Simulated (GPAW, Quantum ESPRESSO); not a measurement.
**Core-hole calculation of the O K edge in Li2O (Fm-3m)**

Aim: the O K edge of Li2O (Fm-3m) by two routes, a Lanczos recursion (XSpectra) and a sum over empty bands (GPAW), to see which features are robust.

Calculated with Quantum ESPRESSO 7.5; core-hole supercells, plane-wave PAW PBE (first program; GPAW 26.7.0 follows as the second).

### Step 1. Starting point

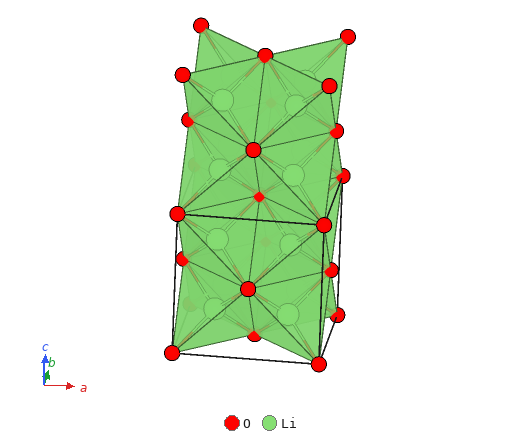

The cell as given, slightly off an axis (oxygen red, lithium green). 1×1×2 cells are drawn. This picture shows the conventional cell, with its axes. Some periodic images of atoms are drawn too.

### Step 2. The field without a hole (Quantum ESPRESSO)

A plain self-consistent run shows whether there is a gap, which decides the set-up of the core-hole run.

Contents of scf.in:

```
&control
   calculation='scf', prefix='x', pseudo_dir='../pp', outdir='tmp', tprnfor=.true.
/
&system
   ibrav=0, nat=3, ntyp=2, nbnd=10
   ecutwfc=50, ecutrho=360
   occupations='smearing', smearing='mv', degauss=0.015
/
&electrons
   conv_thr=3.0e-08, electron_maxstep=120
   mixing_beta=0.5
/
ATOMIC_SPECIES
O3 1.0 O.pbe-n-kjpaw.UPF
Li 1.0 Li.pbe-sl-kjpaw.UPF
CELL_PARAMETERS angstrom
  0.00000000 2.30500000 2.30500000
  2.30500000 0.00000000 2.30500000
  2.30500000 2.30500000 0.00000000
ATOMIC_POSITIONS crystal
O3   0.00000000 0.00000000 0.00000000
Li   0.75000000 0.75000000 0.75000000
Li   0.25000000 0.25000000 0.25000000
K_POINTS automatic
10 10 10 0 0 0
```

Contents of O.pbe-n-kjpaw.ld1.in:

```
&input
   title='O', zed=8., rel=1, iswitch=3, dft='PBE',
   config='[He] 2s2 2p4'
/
&inputp
   file_pseudopw='O.pbe-n-kjpaw.UPF', author='',
   lpaw=.true.,
   pseudotype=3,
   lloc=-1,
   rcloc=1.1,
   which_augfun='PSQ',
   rmatch_augfun_nc=.true.,
   nlcc=.true.,
   new_core_ps=.true.,
   rcore=0.7,
   tm=.true.,
   lgipaw_reconstruction=.true., use_paw_as_gipaw=.true.
/
4
2S  1  0  2.00  0.00  1.00  1.30  0.0
2S  1  0  0.00  1.00  1.00  1.30  0.0
2P  2  1  4.00  0.00  0.90  1.35  0.0
2P  2  1  0.00  0.05  0.90  1.35  0.0
```

Contents of Li.pbe-sl-kjpaw.ld1.in:

```
&input
   title='Li', zed=3., rel=1, iswitch=3, dft='PBE',
   config='[He] 2s1 2p0'
/
&inputp
   file_pseudopw='Li.pbe-sl-kjpaw.UPF', author='',
   lpaw=.true.,
   pseudotype=3,
   lloc=-1,
   rcloc=1.0,
   which_augfun='PSQ',
   rmatch_augfun_nc=.true.,
   tm=.true.,
   lgipaw_reconstruction=.true., use_paw_as_gipaw=.true.
/
4
1S  1  0  2.00  0.00  0.80  1.55  0.0
2S  2  0  1.00  0.00  0.80  1.55  0.0
2P  2  1  0.00  0.00  0.85  2.00  0.0
2P  2  1  0.00  1.00  0.85  2.00  0.0
```

On the command line:

```sh
$ OMP_NUM_THREADS=1 mpirun --oversubscribe --bind-to none -np 4 pw.x -nk 4 -in scf.in > scf.out
```

Output:

```text
     [... banner and references ...]
using ibrav=0 with symmetry is DISCOURAGED, use correct ibrav instead

     G-vector sticks info
     --------------------

     Using Slab Decomposition

     bravais-lattice index     =            0
     lattice parameter (alat)  =       6.1601  a.u.
     unit-cell volume          =     165.2873 (a.u.)^3
     number of atoms/cell      =            3
     number of atomic types    =            2
     number of electrons       =        12.00
     number of Kohn-Sham states=           10
     kinetic-energy cutoff     =      50.0000  Ry
     charge density cutoff     =     360.0000  Ry
     scf convergence threshold =      3.0E-08
     mixing beta               =       0.5000
     number of iterations used =            8  plain     mixing
     Exchange-correlation= SLA  PW   PBX  PBC
                           (   1   4   3   4   0   0   0)

     celldm(1)=   6.160058  celldm(2)=   0.000000  celldm(3)=   0.000000
     celldm(4)=   0.000000  celldm(5)=   0.000000  celldm(6)=   0.000000

     crystal axes: (cart. coord. in units of alat)
               a(1) = (   0.000000   0.707107   0.707107 )
               a(2) = (   0.707107   0.000000   0.707107 )
               a(3) = (   0.707107   0.707107   0.000000 )

     reciprocal axes: (cart. coord. in units 2 pi/alat)
               b(1) = ( -0.707107  0.707107  0.707107 )
               b(2) = (  0.707107 -0.707107  0.707107 )
               b(3) = (  0.707107  0.707107 -0.707107 )

     ../pp/O.pbe-n-kjpaw.UPF
     Pseudo is Projector augmented-wave + core cor, Zval =  6.0
     Shape of augmentation charge: PSQ
     Using radial grid of 1095 points,  4 beta functions with:
                l(1) =   0
                l(2) =   0
                l(3) =   1
                l(4) =   1
     Q(r) pseudized with 0 coefficients

     PseudoPot. #2 for Li:     Pseudo is Projector augmented-wave, Zval =  3.0

     atomic species   valence    mass     pseudopotential
     O3                6.00     1.00000     O ( 1.00)
     Li                3.00     1.00000     Li( 1.00)

     48 Sym. Ops., with inversion, found

   Cartesian axes

     site n.     atom                  positions (alat units)
         1        O3     tau(   1) = (   0.0000000   0.0000000   0.0000000  )
         2        Li     tau(   2) = (   1.0606602   1.0606602   1.0606602  )
         3        Li     tau(   3) = (   0.3535534   0.3535534   0.3535534  )

     number of k points=    47  Marzari-Vanderbilt smearing, width (Ry)=  0.0150
                       cart. coord. in units 2pi/alat
        k(    1) = (   0.0000000   0.0000000   0.0000000), wk =   0.0020000
        k(    2) = (   0.0707107   0.0707107  -0.0707107), wk =   0.0160000
        k(    3) = (   0.1414214   0.1414214  -0.1414214), wk =   0.0160000
        k(    4) = (   0.2121320   0.2121320  -0.2121320), wk =   0.0160000
        k(    5) = (   0.2828427   0.2828427  -0.2828427), wk =   0.0160000
[...]
k(   45) = (  -0.1414214  -0.4242641   0.7071068), wk =   0.0480000
        k(   46) = (  -0.0707107  -0.3535534   0.6363961), wk =   0.0480000
        k(   47) = (  -0.7071068   0.2828427   0.0000000), wk =   0.0240000

     Dense  grid:    19195 G-vectors     FFT dimensions: (  40,  40,  40)

     Smooth grid:     7823 G-vectors     FFT dimensions: (  27,  27,  27)

     Initial potential from superposition of free atoms

     starting charge      11.9908, renormalised to      12.0000
     Starting wfcs are   14 randomized atomic wfcs
     Checking if some PAW data can be deallocated...

     per-process dynamical memory:    18.8 Mb

     Self-consistent Calculation

     iteration #  1     ecut=    50.00 Ry     beta= 0.50
     Davidson diagonalization with overlap
     ethr =  1.00E-02,  avg # of iterations =  3.7

     total energy              =     -71.82873689 Ry
     estimated scf accuracy    <       0.48347348 Ry

[...]
total energy              =     -72.01685906 Ry
     estimated scf accuracy    <       0.00000005 Ry

     iteration # 14     ecut=    50.00 Ry     beta= 0.50
     Davidson diagonalization with overlap
     ethr =  4.19E-10,  avg # of iterations =  4.9

     End of self-consistent calculation

          k = 0.0000 0.0000 0.0000 (   965 PWs)   bands (ev):

   -40.1531 -39.8166 -12.6614   2.7903   2.7903   2.7903   8.1081  14.7704
    14.7704  14.7704

          k = 0.0707 0.0707-0.0707 (   965 PWs)   bands (ev):

   -40.1435 -39.8236 -12.6423   2.4492   2.7427   2.7427   8.3823  14.7906
    14.9169  14.9169

          k = 0.1414 0.1414-0.1414 (   968 PWs)   bands (ev):

   -40.1162 -39.8444 -12.5904   1.6644   2.6232   2.6232   9.0751  14.7192
    15.1885  15.1885

          k = 0.2121 0.2121-0.2121 (   974 PWs)   bands (ev):

   -40.0747 -39.8776 -12.5224   0.8315   2.4850   2.4850  10.0199  14.3174
    15.2175  15.2175

          k = 0.2828 0.2828-0.2828 (   990 PWs)   bands (ev):

   -40.0246 -39.9210 -12.4639   0.2286   2.3799   2.3799  11.1210  13.5099
    15.0139  15.0139

          k =-0.3536-0.3536 0.3536 (   978 PWs)   bands (ev):

[...]
k = 0.1414-0.0000 0.0000 (   958 PWs)   bands (ev):

[...]
k = 0.2121 0.0707-0.0707 (   978 PWs)   bands (ev):

[...]
k =-0.2828-0.4243 0.4243 (   995 PWs)   bands (ev):

[...]
k =-0.2121-0.3536 0.3536 (   990 PWs)   bands (ev):

[...]
k =-0.1414-0.2828 0.2828 (   981 PWs)   bands (ev):

[...]
k =-0.0707-0.2121 0.2121 (   973 PWs)   bands (ev):

[...]
k = 0.0000-0.1414 0.1414 (   975 PWs)   bands (ev):

[...]
k = 0.2828-0.0000 0.0000 (   978 PWs)   bands (ev):

[...]
k = 0.0000-0.2828 0.2828 (   973 PWs)   bands (ev):

[...]
k = 0.4950 0.0707-0.0707 (   999 PWs)   bands (ev):

[...]
k = 0.5657-0.0000 0.0000 (   990 PWs)   bands (ev):

[...]
k = 0.0000-0.5657 0.5657 (   989 PWs)   bands (ev):

[...]
k =-0.7071 0.0000 0.0000 (   982 PWs)   bands (ev):

[...]
k = 0.2828 0.1414 0.0000 (   975 PWs)   bands (ev):

[...]
k = 0.3536 0.2121-0.0707 (   981 PWs)   bands (ev):

[...]
k = 0.4243 0.1414-0.0000 (   989 PWs)   bands (ev):

[...]
k = 0.0000-0.2828 0.4243 (   997 PWs)   bands (ev):

[...]
k =-0.0707-0.4950 0.6364 (   995 PWs)   bands (ev):

[...]
k = 0.0000-0.4243 0.5657 (   991 PWs)   bands (ev):

[...]
k =-0.7071 0.1414 0.0000 (   986 PWs)   bands (ev):

[...]
k =-0.1414-0.4243 0.7071 (   990 PWs)   bands (ev):

   -39.9953 -39.9400 -12.4007   0.7339   1.4124   1.6901   9.9198  13.5598
    16.5989  16.8887

          k =-0.0707-0.3536 0.6364 (   992 PWs)   bands (ev):

   -39.9670 -39.9669 -12.3891   0.7408   1.3855   1.5224  10.1277  13.2425
    16.7909  16.8672

          k =-0.7071 0.2828 0.0000 (   986 PWs)   bands (ev):

   -39.9834 -39.9495 -12.3848   0.9949   1.2652   1.3295   9.6773  13.6442
    16.7853  17.1563

     the Fermi energy is     4.1783 ev

!    total energy              =     -72.01685909 Ry
     total all-electron energy =      -180.863766 Ry
     estimated scf accuracy    <       0.00000002 Ry
     smearing contrib. (-TS)   =       0.00000000 Ry
     internal energy E=F+TS    =     -72.01685909 Ry

     The total energy is F=E-TS. E is the sum of the following terms:
     one-electron contribution =     -26.43142132 Ry
     hartree contribution      =      16.09837509 Ry
     xc contribution           =     -14.97801039 Ry
     ewald contribution        =     -37.29920307 Ry
     one-center paw contrib.   =      -9.40659939 Ry

     convergence has been achieved in  14 iterations

     Forces acting on atoms (cartesian axes, Ry/au):

     atom    1 type  1   force =    -0.00000000    0.00000000    0.00000000
     atom    2 type  2   force =     0.00000000   -0.00000000    0.00000000
     atom    3 type  2   force =    -0.00000000    0.00000000   -0.00000000

     Total force =     0.000000     Total SCF correction =     0.000000

     XML data file, charge density, pseudopotentials, collected wavefunctions

=------------------------------------------------------------------------------=
   JOB DONE.
=------------------------------------------------------------------------------=
```

It took 5.3 s on 4 MPI ranks of Arm Neoverse V1, shared host; peak memory 0.06 GiB; 21 s of CPU time.

Absorbing atoms carry a label of their own (element plus a letter or digit), as the spectrum program needs them as separate species.

The mesh shows a gap of 5.00 eV, so the hole is first treated in a charged cell, without the excited electron.

### Step 3. Spectrum without a core hole, O atom 1 (Quantum ESPRESSO)

Without a hole the spectrum is the empty density of states of the right symmetry on the absorber, weighted by matrix elements. It needs only the small cell and serves as the baseline.

The absorber has 8 Li at 2.00 Å (cubic, site symmetry m-3m).

Contents of xspectra.in:

```
&input_xspectra
   calculation='xanes_dipole', edge='K'
   prefix='x', outdir='tmp', xiabs=1, xe0=5.2904
   xonly_plot=.false., x_save_file='xanes.sav'
   xniter=3000, xcheck_conv=20, xerror=0.005
   xcoordcrys=.false., xepsilon(1)=1, xepsilon(2)=0, xepsilon(3)=0
/
&plot
   xnepoint=413, xemin=-10, xemax=45, terminator=.true., cut_occ_states=.true.
   xgamma=0.4
/
&pseudos
   filecore='../O.wfc'
/
&cut_occ
   cut_desmooth=0.1, cut_stepl=0.05, cut_stepu=0.05, cut_ierror=1e-5
/
8 8 8 0 0 0
```

On the command line:

```sh
$ OMP_NUM_THREADS=1 mpirun --oversubscribe --bind-to none -np 4 xspectra.x -nk 4 -in xspectra.in > xspectra.out
```

Output:

```text
     [... banner and references ...]
Reading input_file

     calculation: xanes_dipole

     xepsilon  [cartesian coordinates]:   1.000000   0.000000   0.000000

     xonly_plot: FALSE
        => complete calculation: Lanczos + spectrum plot

     filecore (core-wavefunction file): ../O.wfc

     main plot parameters:
        cut_occ_states: TRUE
        gamma_mode:  constant
        -> using xgamma [eV]:  0.40
        xemin [eV]: -10.00
        xemax [eV]:  45.00
        xnepoint:  413
        xe0 [eV]:   5.290400 (energy zero read in input file)

[...]
Results of STEP 1 successfully written in x_save_file
     x_save_file name:
     ->  xanes.sav
     x_save_file version:  2

     ... End STEP 1 ...

     ... Begin STEP 2 ...

     The spectrum is calculated using the following parameters:
        xe0 [eV]:    5.2904
        the occupied states are elimintate from the spectrum
        xemin [eV]: -10.00
        xemax [eV]:  45.00
        xnepoint:  413
        constant broadening parameter [eV]:    0.400
        Core level energy [eV]:  -543.1
         (from electron binding energy of neutral atoms in X-ray data booklet)

     Cross-section successfully written in xanes.dat

     ... End STEP 2 ...

                                END JOB XSpectra
```

Elapsed: 14 s, on 4 MPI ranks; peak memory 0.08 GiB.

The O K spectrum, O atom 1, no core hole (energy from the lowest empty level; intensity scaled to a mean of 1 over the first 20 eV; the points at xe0, where the cut of filled states can leave a spike, are interpolated):

```
E (eV)  intensity
  -2.0       0.05
  -0.5       0.10
   1.0       0.56
   2.5       1.54
   4.0       0.47
   5.5       0.61
   7.0       1.44
   8.5       3.71
  10.0       1.17
  11.5       0.46
  13.0       0.62
  14.5       0.52
  16.0       0.37
  17.5       1.07
  19.0       0.66
  20.5       0.85
  22.0       1.56
  23.5       0.42
  25.0       0.45
  26.5       0.41
  28.0       0.52
  29.5       0.66
  31.0       0.52
```

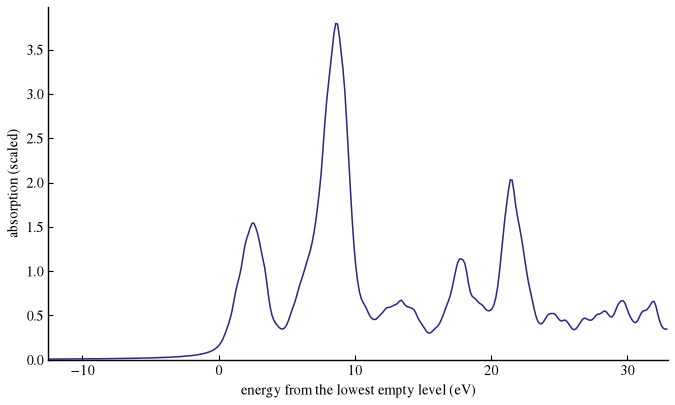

The O K edge, O atom 1, no core hole: main maxima at 2.6, 8.6 and 21.4 eV.

Main maxima below 24 eV (height): 2.6 eV (1.54), 8.6 eV (3.79), 13.4 eV (0.67), 17.8 eV (1.14) and 21.4 eV (2.03). A K edge sees empty p states on the absorber.

### Step 4. Another broadening

The final state's lifetime shortens with energy, so measured features broaden above the edge; the saved Lanczos coefficients are redrawn with a width that grows.

Contents of xspectra_plot.in:

```
&input_xspectra
   calculation='xanes_dipole', edge='K'
   prefix='x', outdir='tmp', xiabs=1, xe0=5.2904
   xonly_plot=.true., x_save_file='xanes.sav'
   xniter=3000, xcheck_conv=20, xerror=0.005
   xcoordcrys=.false., xepsilon(1)=1, xepsilon(2)=0, xepsilon(3)=0
/
&plot
   xnepoint=413, xemin=-10, xemax=45, terminator=.true., cut_occ_states=.true.
   gamma_mode='variable', gamma_energy(1)=4, gamma_energy(2)=25, gamma_value(1)=0.3, gamma_value(2)=2.5
/
&pseudos
   filecore='../O.wfc'
/
&cut_occ
   cut_desmooth=0.1, cut_stepl=0.05, cut_stepu=0.05, cut_ierror=1e-5
/
8 8 8 0 0 0
```

On the command line:

```sh
$ OMP_NUM_THREADS=1 xspectra.x -in xspectra_plot.in > xspectra_plot.out
```

Output:

```text
     [... banner and references ...]
Reading input_file
     -------------------------------------------------------------------------

     calculation: xanes_dipole

     xonly_plot: TRUE
        => only the spectrum plot

     main plot parameters:
        cut_occ_states: TRUE
        gamma_mode:  variable
        -> first, constant up to point ( 4.00, 0.30) [eV]
        -> then, linear up to point (25.00, 2.50) [eV]
        -> finally, constant up to xemax
        xemin [eV]: -10.00
        xemax [eV]:  45.00
        xnepoint:  413
[...]
xemin [eV]: -10.00
        xemax [eV]:  45.00
        xnepoint:  413
        energy-dependent broadening parameter:
         -> first, constant up to point ( 4.00, 0.30) [eV]
         -> then, linear up to point (25.00, 2.50) [eV]
         -> finally, constant up to xemax
        Core level energy [eV]:  -543.1
         (from electron binding energy of neutral atoms in X-ray data booklet)

     Cross-section successfully written in xanes.dat

     -------------------------------------------------------------------------
                                END JOB XSpectra
     -------------------------------------------------------------------------
[key lines of the parts left out:]
Fermi level [eV]:   2.7903
```

The job ended after 4.2 s (1 MPI rank; peak memory 0.06 GiB).

With a Lorentzian half width 0.3 eV up to 4 eV, rising linearly to 2.5 eV at 25 eV (counted from xe0, 2.5 eV below the zero used here), the maxima are 2.5 eV (1.56), 8.5 eV (2.52) and 21.3 eV (0.91).

### Step 5. Reference energy of the supercell (Quantum ESPRESSO)

The photon energy needs a difference of total energies, so the cell and mesh of the coming hole run are first run without a hole.

Contents of scf.in:

```
&control
   calculation='scf', prefix='x', pseudo_dir='../pp', outdir='tmp', tprnfor=.true.
/
&system
   ibrav=0, nat=18, ntyp=2, nbnd=40
   ecutwfc=50, ecutrho=360
   occupations='fixed'
/
&electrons
   conv_thr=1.8e-07, electron_maxstep=120
   mixing_beta=0.5
/
ATOMIC_SPECIES
O 1.0 O.pbe-n-kjpaw.UPF
Li 1.0 Li.pbe-sl-kjpaw.UPF
CELL_PARAMETERS angstrom
  -2.30500000 -2.30500000 -4.61000000
  -2.30500000 -2.30500000 4.61000000
  -2.30500000 4.61000000 2.30500000
ATOMIC_POSITIONS crystal
O    0.00000000 0.00000000 0.00000000
O    0.66666667 0.00000000 0.33333333
O    0.50000000 0.50000000 0.00000000
O    0.33333333 0.00000000 0.66666667
O    0.16666667 0.50000000 0.33333333
O    0.83333333 0.50000000 0.66666667
Li   0.87500000 0.62500000 0.00000000
Li   0.54166667 0.62500000 0.33333333
Li   0.37500000 0.12500000 0.00000000
Li   0.20833333 0.62500000 0.66666667
Li   0.04166667 0.12500000 0.33333333
Li   0.70833333 0.12500000 0.66666667
Li   0.62500000 0.87500000 0.00000000
Li   0.29166667 0.87500000 0.33333333
Li   0.12500000 0.37500000 0.00000000
Li   0.95833333 0.87500000 0.66666667
Li   0.79166667 0.37500000 0.33333333
Li   0.45833333 0.37500000 0.66666667
K_POINTS automatic
4 4 4 0 0 0
```

On the command line:

```sh
$ OMP_NUM_THREADS=1 mpirun --oversubscribe --bind-to none -np 4 pw.x -nk 4 -in scf.in > scf.out
```

Output:

```text
     [... banner and references ...]
[banner, memory and clock lines left out]
Found identity + ( -0.3333  0.0000  0.3333) symmetry
     This is a supercell, fractional translations are disabled
     using ibrav=0 with symmetry is DISCOURAGED, use correct ibrav instead

     G-vector sticks info

     bravais-lattice index     =            0
     lattice parameter (alat)  =      10.6695  a.u.
     unit-cell volume          =     991.7236 (a.u.)^3
     number of atoms/cell      =           18
[...]
atom    2 type  1   force =     0.00000139   -0.00000139    0.00000000
     atom    3 type  1   force =     0.00000000   -0.00000000    0.00000000
[...]
atom   17 type  2   force =     0.00000497    0.00000309   -0.00000870
     atom   18 type  2   force =     0.00000309    0.00000497   -0.00000870

     Total force =     0.000040     Total SCF correction =     0.000041
     SCF correction compared to forces is large: reduce conv_thr to get better values

     XML data file, charge density, pseudopotentials, collected wavefunctions
[key lines of the parts left out:]
!    total energy              =    -432.10115255 Ry
convergence has been achieved in  13 iterations
```

Run time: 63 s. Hardware: 4 MPI ranks; peak memory 0.18 GiB.

Reference energy: -14764.661 eV with the cores included.

(Continued in part 2 of 5.)

[Banner, clock and machine lines of the logs are left out without a mark of their own.]

[Logs are printed without paths, hosts, clocks, repeated set-up lines and the standing remarks that a program may print on its own settings, such as how far it seeks lower states.]

[Hosts, paths, dates, database ids (printed as entryN), source tags and the programs' standing remarks are cut or masked in the printed files.]

[Lists of maxima count a maximum above −3 eV only where it reaches 4 % of the highest in the window and stands out from its surroundings by 2 % of it (1.5 % where it reaches 55 %); shoulders and weaker maxima are passed over, and of the rest the first, up to two pre-edge ones and the few strongest are named.]
